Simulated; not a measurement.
# Al_H in AlH3 (Fd-3m), charge −1, part 2 of 3

Aim: the structure, spin and electronic states of Al_H in AlH3 (Fd-3m) with charge −1. The model is a cell of 128 host atoms with 1 H taken out and 1 Al put in.

Plane-wave PAW DFT, LDA, r2SCAN and PBEsol; relaxation and single points of a defect supercell at fixed charge in a uniform background.

So far: The starting structure; Geometry, LDA.

## 3. Single point on the relaxed structure

Level of this step: plane-wave PAW DFT, LDA; single point of a charged defect supercell on the structure relaxed with LDA.

This run also reports how far each state near the gap is spread, and the spin density at the nuclei.

Contents of qm1_M1.point/input.yaml:

```yaml
crystal:
  checkpoint: "../qm1_M1.relax.run"
  host: checkpoint
total_charge: -1
basis:
  ecutwfc: 420
  xc_grid: 2
hamiltonian:
  xc: lda
kpoints:
  mp_grid: { grid: [1, 1, 1] }
magnetization:
  spin_polarized: true
  initial_magnetization: 1
  spin_locking: { lock_magnetization: hard }
scf:
  occupations: { method: fermi_dirac, width: 0.01 }
  max_iter: 60
output:
  forces: true
  eigenvalues: true
  charged_corrections:
    epsilon: 3.71
    static_epsilon: 7.72
    defect_position: [0.347455, 0.347455, 0.652545]
  eigenstates: { localisation: true }
  populations: true
  efg: {}
checkpoint:
  write: "../qm1_M1.point.run"
  compress: false
  write_wavefunctions: false
  write_every: 100000
```

On the command line:

```bash
dft run input.yaml --threads 4 --pin off --max-ram 6594MiB --backend cpu --events-out ev --progress --plain --runs-dir out
```

Numbers of over 12 decimals in the logs are rounded to 6 here.

The program printed:

```text
[...]
crystal.checkpoint: the structure is that of <dir>, a `relax` run, at its step 18: its result, under lda at a charge of -1 e; 128 atoms read, 0 with a starting moment; no density is read with it (checkpoint.read); crystal.structure_sha256 for this input is
[...]
Crystal: 128 atoms, lattice volume = 1433.417 Å³
Basis set: ecut = 420 eV, 27941 PW (Γ), exchange–correlation on 180×180×180 points (8 copies of the dense FFT grid, shifted against one another)
Bands: 226, of which v1, the nominal top of the filled ones, is band 98 counted from 1 (97 counted from 0)
Symmetry: 1 space group operations
[...]
k-points: 1
[...]
Starting moments: Σ|m| = 1 μB on 128 of 128 sites
[...]
SCF iter   1: F=—  HF=-18429.133148 eV  |F-HF|=—  |Δ(HF+E_count)|=         —  Δρ=3.65e-2 (↑3.58e-2 ↓3.65e-2)  dr2=6.36e1  dr2_m=9.61e-3  M=1.000 μB ∫|m|=1.013 μB  β_m=0.30  ethr=3.10e-3  ⟨swp⟩=6.0  Hψ=2260  notcnv=0  defer=126
[...]
SCF iter  10: F=-18403.706191 eV  HF=-18403.706191 eV  |F-HF|=9.71e-10  |Δ(HF+E_count)|=   7.07e-8  Δρ=3.07e-7 (↑3.07e-7 ↓2.13e-7)  dr2=9.92e-9  dr2_m=1.48e-10  M=1.000 μB ∫|m|=1.063 μB  ethr=5.13e-11  ⟨swp⟩=3.5  Hψ=1061  notcnv=0
SCF 1 converged in 10 iterations: F = -18403.706191 eV  dr2 = 9.92e-9
[...]
SCF converged after 10 iterations
[...]
Magnetization: 1.0000 μB (98.0000 up, 97.0000 down)
Absolute magnetization: 1.0651 μB (∫|ρ↑−ρ↓|, with the PAW one-centre terms)
[...]
Per-site moments (μB) at R_I (Å): [(0.00211238, 0.703170), (0.00211632, 0.703272), (0.018156, 0.706032), [... 125 left out ...]
Free energy (F): -18403.706191 eV
[...]
Internal energy: -18403.705898 eV  (E = F + TS)
E sigma→0 (E₀):  -18403.706045 eV
Entropy (-TS):   -0.000293 eV (-0.002 meV/atom)
Fermi energy:    2.711027 (↑ 2.731870, ↓ 1.813557) eV
[...]
--- Forces (eV/Å), atoms counted from 1 ---
  atom   1  Al    -0.00454625     0.00057819    -0.00006614
  atom   2  Al     0.00068980    -0.00720904    -0.00159664
  [... 10 atoms left out ...]
  atom  13  H      0.00291612     0.00243186    -0.00575732
  [... 1 atom left out ...]
  atom  15  H      0.00414746     0.00247493    -0.00534745
  [... 3 atoms left out ...]
  atom  19  Al    -0.00440692    -0.00652740     0.00763425
  atom  20  Al     0.00372480    -0.00119409     0.00133400
  [... 1 atom left out ...]
  atom  22  Al    -0.00228759     0.00104962     0.00722569
  atom  23  H      0.00172747     0.00269702     0.00190200
  [... 1 atom left out ...]
  atom  25  H      0.00278230     0.00285334     0.00322786
  atom  26  H     -0.00328785     0.00271863    -0.00192397
  [... 3 atoms left out ...]
  atom  30  H      0.00052575    -0.00131763    -0.00225636
  [... 1 atom left out ...]
  atom  32  H      0.00020008    -0.00012674     0.00082761
  [... 96 atoms left out ...]
  max |Σ_I F_I| component: 7.93e-6 eV/Å
--- PAW observables at the nuclei: V_zz in 10²¹ V/m², potentials from the cell's mean, atoms counted from 1 ---
  [... 24 lines on atoms farther from the defect left out ...]
  atom  13  H  V_zz =    +1.136727   η = 0.2312   by run symmetry: allowed
            electrostatic potential = -36.218053 V   contact ρ = 2.890086 e/Å³   contact ρ_s (e/Å³): all electrons -0.003372, valence -0.003379
  [... 2 lines on atoms farther from the defect left out ...]
  atom  15  H  V_zz =    +1.137307   η = 0.2305   by run symmetry: allowed
[...]
atom  19  Al V_zz =    -1.127732   η = 0.1943   by run symmetry: allowed
[...]
atom  20  Al V_zz =    -2.558165   η = 0.0515   by run symmetry: allowed
[...]
atom  22  Al V_zz =    +3.831508   η = 0.9385   by run symmetry: allowed
[...]
atom  23  H  V_zz =    +1.100712   η = 0.2487   by run symmetry: allowed
[...]
atom  25  H  V_zz =    +1.100968   η = 0.2488   by run symmetry: allowed
[...]
atom  26  H  V_zz =    +1.037692   η = 0.3416   by run symmetry: allowed
[...]
atom  30  H  V_zz =    +0.698403   η = 0.3302   by run symmetry: allowed
[...]
atom  32  H  V_zz =    +0.700668   η = 0.3245   by run symmetry: allowed
[...]
--- Charged-cell corrections in eV (Makov–Payne, q = -1.000 e, ε = 3.710 of the electrons, 7.720 with the ions) ---
[...]
E_corr1          = +0.497122  (monopole, q²α_M/2εL)
  F Makov-Payne    = n/a  (the rows are of the electrons' constant alone; dft place-levels tells what screens the charge)
[...]
--- Band table (eV) ---
[...]
--- Löwdin populations: 128 sites ---
  site symbol       q [e]    m [muB]
     0     Al      2.3641     0.0246
     1     Al      2.3641     0.0246
  [... 10 atoms left out ...]
    12      H      1.1799    -0.0007
  [... 1 atom left out ...]
    14      H      1.1799    -0.0007
  [... 3 atoms left out ...]
    18     Al      2.5767     0.0033
    19     Al      2.5498     0.0160
  [... 1 atom left out ...]
    21     Al      2.8452     0.1071
    22      H      1.1828     0.0001
  [... 1 atom left out ...]
    24      H      1.1827     0.0001
    25      H      1.1745    -0.0001
  [... 3 atoms left out ...]
    29      H      1.1591    -0.0009
  [... 1 atom left out ...]
    31      H      1.1591    -0.0009
  [... 96 atoms left out ...]
  spilling = 0.013199 (of n_electrons = 195.000000)
```

Elapsed: 34 s, on 4 threads of Arm Neoverse V2, shared host; peak memory 2.2 GiB.

The column dr2 measures how far the density is from self-consistency, as an energy; F and HF (Harris–Foulkes) agree once it is small.

States next to the filling edge at the first k-point, on the run's own zero (eigenstates.tsv). The participation number counts the atoms that a state is spread over, of 128; bands count from 0.

```csv
spin,band,energy (eV),occupation,participation,largest share on,share
down,91,-1.238,1.00,31.3,H6,0.12
down,92,-1.221,1.00,42.1,H12,0.10
down,93,-0.542,1.00,21.1,Al22,0.18
down,94,0.052,1.00,74.5,H126,0.02
down,95,0.207,1.00,21.4,Al22,0.19
down,96,0.875,1.00,12.9,Al22,0.20
down,97,2.752,0.00,67.5,Al22,0.05
down,98,2.828,0.00,72.0,Al22,0.06
down,99,2.876,0.00,72.1,Al99,0.05
down,100,2.894,0.00,68.4,Al17,0.03
down,101,2.914,0.00,75.3,Al100,0.05
up,92,-1.234,1.00,45.3,H12,0.09
up,93,-0.576,1.00,19.9,Al22,0.19
up,94,0.041,1.00,74.5,H126,0.02
up,95,0.177,1.00,22.5,Al22,0.18
up,96,0.846,1.00,13.2,Al22,0.19
up,97,2.670,1.00,62.5,Al22,0.05
up,98,2.794,0.00,71.0,Al22,0.06
up,99,2.858,0.00,71.9,Al99,0.05
up,100,2.886,0.00,69.1,Al17,0.03
up,101,2.890,0.00,75.1,Al100,0.04
up,102,2.917,0.00,67.2,Al49,0.03
```

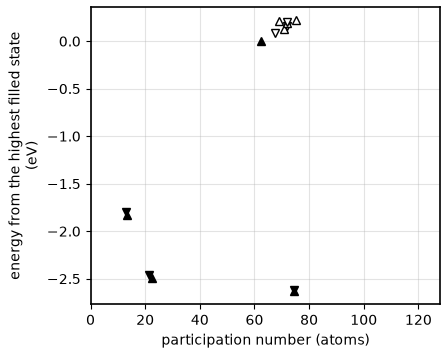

States next to the filling edge at the first k-point: energy against spread. Filled marks are occupied, open marks empty; triangles up and down are the spins.

Under LDA at the zone centre alone, the highest filled state is spin up, spread over 63 of 128 atoms, and the lowest empty one, 0.08 eV above it, is spin down, spread over 67 of 128 atoms.

Löwdin populations of the atoms near the centre, and their excess over far atoms of the same element, which can also hold differences between inequivalent host sites (the log counts sites from 0):

```csv
atom,distance from the centre (Å),electrons,excess
Al19,1.51,2.577,0.211
Al20,1.61,2.550,0.184
Al22,1.62,2.845,0.479
H30,2.12,1.159,-0.035
H32,2.12,1.159,-0.035
H15,2.26,1.180,-0.014
H13,2.26,1.180,-0.014
H23,2.54,1.183,-0.011
```

The atoms' spheres hold 0.24 of the 1 μB, none over 0.02 μB.

Contact couplings A = (2/3) μ0 ge μB gN μN ρs / (2S h), for each element's most abundant magnetic isotope:

```csv
atom,isotope,distance from the centre (Å),contact spin density (e/Å³),A (MHz)
Al3,27Al,4.77,2.93,506.2
Al4,27Al,4.73,1.76,303.2
Al115,27Al,6.56,1.59,274.9
Al116,27Al,6.56,1.30,224.1
Al81,27Al,3.83,0.974,168.2
Al50,27Al,3.83,0.966,166.9
Al34,27Al,3.81,0.743,128.3
Al65,27Al,3.81,0.737,127.3
Al82,27Al,5.90,0.721,124.5
Al49,27Al,5.90,0.720,124.4
```

## 4. Single point on the relaxed structure, r2SCAN

r2SCAN on the same structure is run to see how far the result rests on the functional, though not on the errors that semilocal functionals share. This run also reports how far each state near the gap is spread, and the spin density at the nuclei.

qm1_M1.r2scan/input.yaml, as its differences from qm1_M1.point/input.yaml of step 3:

```diff
@@ -5,6 +5,6 @@
 basis:
-  ecutwfc: 420
+  ecutwfc: 500
   xc_grid: 2
 hamiltonian:
-  xc: lda
+  xc: r2scan
 kpoints:
@@ -29,3 +29,3 @@
 checkpoint:
-  write: "../qm1_M1.point.run"
+  write: "../qm1_M1.r2scan.run"
   compress: false
```

The program printed:

```text
[...]
Warning: This run holds its total moment fixed (magnetization.spin_locking.lock_magnetization: hard) and mixes its density by anderson or broyden (scf.mixing.algorithm, typed or taken by auto). [...]
[...]
Crystal: 128 atoms, lattice volume = 1433.417 Å³
Basis set: ecut = 500 eV, 36325 PW (Γ), exchange–correlation on 192×192×192 points (8 copies of the dense FFT grid, shifted against one another)
Bands: 226, of which v1, the nominal top of the filled ones, is band 98 counted from 1 (97 counted from 0)
Symmetry: 1 space group operations
[...]
k-points: 1
[...]
Starting moments: Σ|m| = 1 μB on 128 of 128 sites
[...]
atom  32  H  V_zz =    +0.717530   η = 0.3067   by run symmetry: allowed
[...]
E_corr1          = +0.497122  (monopole, q²α_M/2εL)
[...]
--- Band table (eV) ---
[...]
--- Löwdin populations: 128 sites ---
  site symbol       q [e]    m [muB]
     0     Al      2.2068     0.0225
     1     Al      2.2068     0.0225
  [... 10 atoms left out ...]
    12      H      1.2271    -0.0028
  [... 1 atom left out ...]
    14      H      1.2271    -0.0028
  [... 3 atoms left out ...]
    18     Al      2.4575     0.0024
    19     Al      2.4363     0.0218
  [... 1 atom left out ...]
    21     Al      2.8595     0.1470
    22      H      1.2321    -0.0002
  [... 1 atom left out ...]
    24      H      1.2320    -0.0002
    25      H      1.2233    -0.0002
  [... 3 atoms left out ...]
    29      H      1.2036    -0.0053
  [... 1 atom left out ...]
    31      H      1.2035    -0.0054
  [... 96 atoms left out ...]
  spilling = 0.013996 (of n_electrons = 195.000000)
[key lines of the parts left out:]
SCF converged after 15 iterations
Magnetization: 1.0000 μB (98.0000 up, 97.0000 down)
Free energy (F): -19349.517108 eV
Fermi energy:    3.299115 (↑ 3.299382, ↓ 2.248556) eV
```

Run time: 90 s. Hardware: 4 threads; peak memory 3.4 GiB; 5.8 min of CPU time.

Under r2SCAN at the zone centre alone the largest force component on this structure is 0.17 eV/Å, so it isn't at rest in these settings.

Under r2SCAN at the zone centre alone, the highest filled state is spin up, spread over 52 of 128 atoms, and the lowest empty one, 0.23 eV above it, is spin up, spread over 62 of 128 atoms.

The atoms' spheres hold 0.19 of the 1 μB, none over 0.02 μB.

Isotropic hyperfine couplings from the contact spin densities (Fermi contact term with core polarisation, no dipolar part), the largest:

```csv
atom,isotope,distance from the centre (Å),contact spin density (e/Å³),A (MHz)
Al3,27Al,4.77,3.02,521.2
Al4,27Al,4.73,1.76,304.7
Al115,27Al,6.56,1.31,225.9
Al81,27Al,3.83,1.22,211.3
Al50,27Al,3.83,1.21,208.7
```

## 5. Single point, PBEsol

PBEsol on the same structure is run to see how far the result rests on the functional, though not on the errors that semilocal functionals share.

qm1_M1.pbesol/input.yaml, as its differences from qm1_M1.r2scan/input.yaml of step 4:

```diff
@@ -5,6 +5,6 @@
 basis:
-  ecutwfc: 500
+  ecutwfc: 420
   xc_grid: 2
 hamiltonian:
-  xc: r2scan
+  xc: pbesol
 kpoints:
@@ -25,7 +25,5 @@
     defect_position: [0.347455, 0.347455, 0.652545]
-  eigenstates: { localisation: true }
-  populations: true
-  efg: {}
 checkpoint:
-  write: "../qm1_M1.r2scan.run"
+  read: "../qm1_M1.relax.run"
+  write: "../qm1_M1.pbesol.run"
   compress: false
```

The program printed:

```text
[...]
Warning: checkpoint.read: hamiltonian.xc differs: saved lda, current pbesol; the SCF iterates under this deck's functional from the saved state
[...]
Crystal: 128 atoms, lattice volume = 1433.417 Å³
Basis set: ecut = 420 eV, 27941 PW (Γ), exchange–correlation on 180×180×180 points (8 copies of the dense FFT grid, shifted against one another)
Bands: 226, of which v1, the nominal top of the filled ones, is band 98 counted from 1 (97 counted from 0)
Symmetry: 1 space group operations
[...]
k-points: 1
[...]
Starting moments: Σ|m| = 1 μB on 128 of 128 sites; this step starts from the density that it was given
[...]
iter 1 solved again at ethr=9.60e-5 eV; its pass at ethr=3.10e-3 eV (dr2=1.87e-1 eV) is discarded
[...]
atom   1  Al    -0.00466393     0.00395951     0.00770092
  atom   2  Al     0.00406148    -0.00735856     0.00615672
  [... 10 atoms left out ...]
  atom  13  H     -0.01001688     0.04112013    -0.01505720
  [... 1 atom left out ...]
  atom  15  H      0.04277362    -0.01051374    -0.01470491
  [... 3 atoms left out ...]
  atom  19  Al     0.00107883    -0.00111518     0.02608877
  atom  20  Al     0.01123950     0.00635857     0.00430950
  [... 1 atom left out ...]
  atom  22  Al    -0.03488386    -0.03136590     0.09649014
  atom  23  H     -0.00389214    -0.04416921    -0.00328536
  [... 1 atom left out ...]
  atom  25  H     -0.04407851    -0.00282551    -0.00197446
  atom  26  H      0.04731280     0.00808816    -0.00693305
  [... 3 atoms left out ...]
  atom  30  H      0.01207992    -0.03278253    -0.02083755
  [... 1 atom left out ...]
  atom  32  H     -0.03137281     0.01133725    -0.01752349
  [... 96 atoms left out ...]
  max |Σ_I F_I| component: 2.33e-5 eV/Å
[...]
E_corr1          = +0.497122  (monopole, q²α_M/2εL)
[...]
--- Band table (eV) ---
[...]
[key lines of the parts left out:]
SCF converged after 7 iterations
Magnetization: 1.0000 μB (98.0000 up, 97.0000 down)
Free energy (F): -18790.134438 eV
Fermi energy:    2.943712 (↑ 2.955346, ↓ 2.024716) eV
```

Elapsed: 19 s, on 4 threads; peak memory 2.3 GiB; 74 s of CPU time.

Under PBEsol at the zone centre alone the largest force component on this structure is 0.10 eV/Å. Filled and empty levels lie 0.13 eV apart, against 0.08 eV under LDA at the same k-points.

The atoms' spheres hold 0.21 of the 1 μB, none over 0.02 μB.

## 6. One more run at this charge

The first relaxation is repeated from another random start, with a change in its input.

Contents of qm1_M1.try0/input.yaml:

```yaml
crystal:
  lattice:
    - [0.0, 4.47456488, 4.47456488]
    - [4.47456488, 0.0, 4.47456488]
    - [4.47456488, 4.47456488, 0.0]
  atoms:
    - { symbol: Al, position: [0.125, 0.625, 0.625] }
    - { symbol: Al, position: [0.625, 0.125, 0.625] }
    - { symbol: Al, position: [0.625, 0.625, 0.125] }
    - { symbol: Al, position: [0.625, 0.625, 0.625] }
    - { symbol: H, position: [0.30253662, 0.30253662, 0.69746338] }
    - { symbol: H, position: [0.69746338, 0.69746338, 0.30253662] }
    - { symbol: H, position: [0.30253662, 0.69746338, 0.30253662] }
    - { symbol: H, position: [0.69746338, 0.30253662, 0.69746338] }
    - { symbol: H, position: [0.69746338, 0.30253662, 0.30253662] }
    - { symbol: H, position: [0.30253662, 0.69746338, 0.69746338] }
    - { symbol: H, position: [0.94746338, 0.94746338, 0.55253662] }
    - { symbol: H, position: [0.55253662, 0.55253662, 0.94746338] }
    - { symbol: H, position: [0.94746338, 0.55253662, 0.94746338] }
    - { symbol: H, position: [0.55253662, 0.94746338, 0.55253662] }
    - { symbol: H, position: [0.55253662, 0.94746338, 0.94746338] }
    - { symbol: H, position: [0.94746338, 0.55253662, 0.55253662] }
  supercell: [2, 2, 2]
  defects: [{ substitution: { at: 21, symbol: Al } }]
total_charge: -1
basis:
  ecutwfc: 420
  xc_grid: 2
hamiltonian:
  xc: lda
kpoints:
  mp_grid: { grid: [1, 1, 1] }
magnetization:
  spin_polarized: true
  initial_magnetization: 1
  spin_locking: { lock_magnetization: hard }
scf:
  occupations: { method: fixed }
  max_iter: 60
output:
  forces: true
  charged_corrections:
    epsilon: 3.71
    static_epsilon: 7.72
    defect_position: [0.347455, 0.347455, 0.652545]
relax:
  f_tol: 0.05
  max_steps: 40
  random_displacement: { amplitude: 0.03, seed: 547 }
```

The program printed:

```text
[...]
Crystal: 128 atoms, lattice volume = 1433.417 Å³
Basis set: ecut = 420 eV, 27941 PW (Γ), exchange–correlation on 180×180×180 points (8 copies of the dense FFT grid, shifted against one another)
Bands: 226, of which v1, the nominal top of the filled ones, is band 98 counted from 1 (97 counted from 0)
Symmetry: 1 space group operations
k-points: 1
[...]
Starting moments: Σ|m| = 1 μB on 128 of 128 sites
[...]
SCF iter   1: F=—  HF=-18418.574281 eV  |F-HF|=—  |Δ(HF+E_count)|=         —  Δρ=3.70e-2 (↑3.67e-2 ↓3.70e-2)  dr2=7.07e1  dr2_m=4.82e-2  M=1.000 μB ∫|m|=1.023 μB  β_m=0.30  ethr=3.10e-3  ⟨swp⟩=5.0  Hψ=1490  notcnv=0  defer=246
[...]
SCF iter   9: F=-18391.009183 eV  HF=-18391.009184 eV  |F-HF|=5.70e-7  |Δ(HF+E_count)|=   1.21e-5  Δρ=5.27e-6 (↑5.27e-6 ↓5.04e-6)  dr2=3.50e-6  dr2_m=9.98e-9  M=1.000 μB ∫|m|=1.052 μB  ethr=1.86e-8  ⟨swp⟩=3.5  Hψ=794  notcnv=0
SCF 1 converged in 9 iterations: F = -18391.009183 eV  dr2 = 3.50e-6
[...]
relax step   1: F+E_penalty+E_count = -18391.00918324 eV  Δ(F+E_penalty+E_count) = +0.000e0 eV  max|allowed force component| = 1.454e1 eV/Å  Δτ_max = 0.0000 Å  (9 SCF iters, dr2 threshold 6.25e-5 eV, accepted)
[...]
relax step   2: F+E_penalty+E_count = -18398.18654355 eV  Δ(F+E_penalty+E_count) = -7.177e0 eV  max|allowed force component| = 7.176e0 eV/Å  Δτ_max = 0.1992 Å  (6 SCF iters, dr2 threshold 1.00e-4 eV, accepted)
[...]
[... 1 atom left out ...]
  atom  22  Al     0.03288774     0.03944951     0.01619852
  atom  23  H      0.00549975     0.00645643    -0.00543123
  atom  24  H     -0.00571705     0.00185455    -0.00852045
  [... 1 atom left out ...]
  atom  26  H      0.00409621    -0.00595173    -0.01047133
  [... 3 atoms left out ...]
  atom  30  H     -0.02527825     0.01108696    -0.00509269
  [... 1 atom left out ...]
  atom  32  H      0.01344146    -0.02870792    -0.00819002
  [... 96 atoms left out ...]
  max |Σ_I F_I| component: 6.40e-6 eV/Å
--- Charged-cell corrections in eV (Makov–Payne, q = -1.000 e, ε = 7.720) ---
[...]
E_corr1          = +0.238902  (monopole, q²α_M/2εL)
[...]
--- Band table (eV) ---
[...]
--- Relaxed structure (17 steps of the walk, 16 accepted, 0 SCFs on fresh bases) ---
  F+E_penalty+E_count = -18403.69290748 eV   max|allowed force component| = 3.945e-2 eV/Å
  atoms:
    - { symbol: Al, position: [0.064706, 0.312880, 0.310997] }
    - { symbol: Al, position: [0.312957, 0.064676, 0.310981] }
    [... 10 atoms left out ...]
    - { symbol: H, position: [0.475812, 0.284892, 0.482282] }
    [... 1 atom left out ...]
    - { symbol: H, position: [0.284963, 0.475771, 0.482391] }
    [... 3 atoms left out ...]
    - { symbol: Al, position: [0.311257, 0.311379, 0.579680] }
    - { symbol: Al, position: [0.306728, 0.306933, 0.803511] }
    [... 1 atom left out ...]
    - { symbol: Al, position: [0.437421, 0.437791, 0.573586] }
    - { symbol: H, position: [0.144575, 0.347654, 0.655001] }
    - { symbol: H, position: [0.346769, 0.141265, 0.858062] }
    [... 1 atom left out ...]
    - { symbol: H, position: [0.141108, 0.347098, 0.857956] }
    [... 3 atoms left out ...]
    - { symbol: H, position: [0.293389, 0.474637, 0.748682] }
    [... 1 atom left out ...]
    - { symbol: H, position: [0.474619, 0.293406, 0.748700] }
    [... 96 atoms left out ...]
[key lines of the parts left out:]
SCF converged after 8 iterations
Magnetization: 1.0000 μB (98.0000 up, 97.0000 down)
Free energy (F): -18403.692907 eV
Fermi energy:    2.650558 (↑ 2.650558, ↓ 0.888577) eV
```

It took 2.6 min on 4 threads; peak memory 1.9 GiB.

The run converged with other settings, drawn as a test and not checked for convergence; the results below rest on the first set.

What was changed: loose forces.

Its energy stands 0.013 eV above that of the sound run.

[end of part 2 of 3]

[Logs are printed without paths, hosts, clocks, repeated set-up lines and the standing remarks that a program may print on its own settings, such as how far it seeks lower states.]

[Hosts, paths, dates, database ids (printed as entryN), source tags and the programs' standing remarks are cut or masked in the printed files.]

[A defect's name tells the site on which it was built; relaxed atoms can leave that site.]

[For some hosts the program warned that the k-mesh of the response run may be too coarse for force constants and the static dielectric constant; such warnings are not shown here.]
